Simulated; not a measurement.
# Vibrational modes of NiTe₂

Melonite (NiTe₂), trigonal, space group P3̄m1 (No. 164). The arrows show how the atoms move in two of the vibrations at the zone centre; half a period later all arrows turn round. Modes computed with PBEsol, with spin–orbit coupling by linear response (a plane-wave cutoff of 420 eV and 15 × 15 × 10 k-points), at the computed lattice constants.

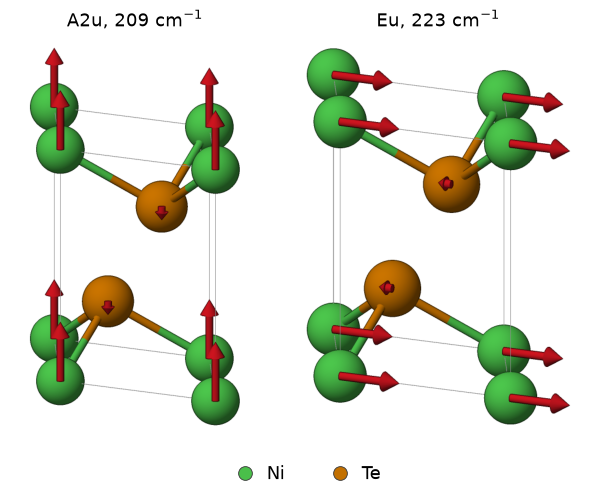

- The A2u mode at 209 cm⁻¹: Ni has 81 % of the kinetic energy.
- The Eu mode at 223 cm⁻¹ is twofold, so the motion can also point elsewhere; in it Ni has 81 % of the kinetic energy.

Cost of the run (DFPT phonons, PBEsol, spin-orbit, NiTe2, 3 atoms, k-mesh 15×15×10, cutoff 420 eV): 88 min of wall time on 4 threads of AMD EPYC (Zen 3), shared host.
